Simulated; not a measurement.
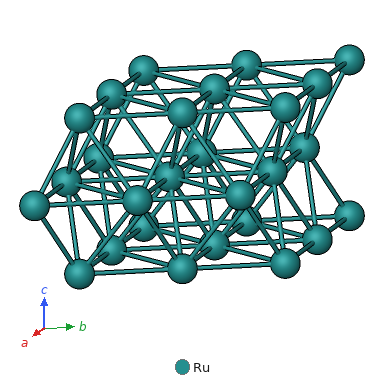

System: NH on a slab of content Ru. The picture shows the clean slab (repeated in the plane, vacuum cut away).

Structure:
```yaml
crystal:
  lattice:
    - [2.68950, 0.00000, 0.00000]
    - [-1.34480, 2.32920, 0.00000]
    - [0.00000, 0.00000, 21.25190]
  atoms:
    - { symbol: Ru, position: [0.33333, 0.66667, 0.39996] }
    - { symbol: Ru, position: [0.66667, 0.33333, 0.49648] }
    - { symbol: Ru, position: [0.33333, 0.66667, 0.59300] }
```

Method: adsorption at several starting sites on a slab cut from the named crystal, one adsorbate a surface cell, the lower planes held, the adsorption energy counts from the clean slab and the free, spin-polarised adsorbate, negative where bound, plane waves with PAW datasets, Γ-centred k mesh. Level: PBEsol, no spin polarisation.

crystal formula Ru; crystal space group number 194; Miller index h 0; Miller index k 0; Miller index l 1; top plane Ru; bottom plane Ru; planes 3; surface cell (1, 1); slab thickness as cut 4.25 Å; vacuum 17 Å; surface area 6.264 Å²; wave cutoff 420 eV; k mesh 12×12×1; occupations Gaussian; smearing width 0.1 eV; boundary dipole corrected; adsorbate NH.

Sites are named by a rule of distances and placed in fractions of the cell vectors a and b; the slab's top layers relax too; key: 1 = top site at (0.33, 0.67); 2 = hollow site at (0.00, 0.00); 3 = bridge site at (0.83, 0.67).

What does the calculation give for the adsorption energy of each starting site?

The adsorbate slid sideways from no. 3 (by 0.8 Å). Among these starts the lowest is no. 3, at −4.690 eV; the next, no. 2, is 0.173 eV higher.

| starting site | adsorption energy (eV) | height over highest slab atom (Å) | lateral move (Å) | dipole change (e Å) |
| --- | --- | --- | --- | --- |
| no. 1 | −3.276 | 1.775 | 0.12 | −0.001 |
| no. 2 | −4.517 | 1.178 | 0.00 | 0.126 |
| no. 3 | −4.690 | 1.182 | 0.78 | 0.128 |

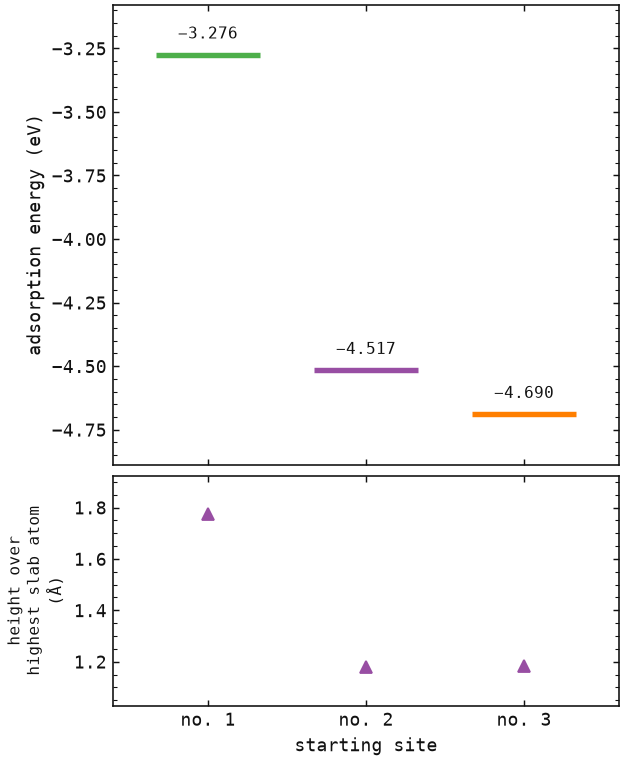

Limits of the calculation: xc potential rough in thin density.

Timing: 4 timed runs behind this (PBEsol relaxation; inputs of 3 to 5 atoms) took 42 s to 6.6 min of wall time each, on 1 to 2 threads of AMD EPYC 7R43 (Zen 3) or Arm Neoverse V1. Launch command of the longest: `dft run input.yaml --threads 2 --pin off --max-ram 5120MiB --backend cpu --events-out ev --progress --plain --runs-dir out`. The hosts were shared with other jobs. The program was a development build.
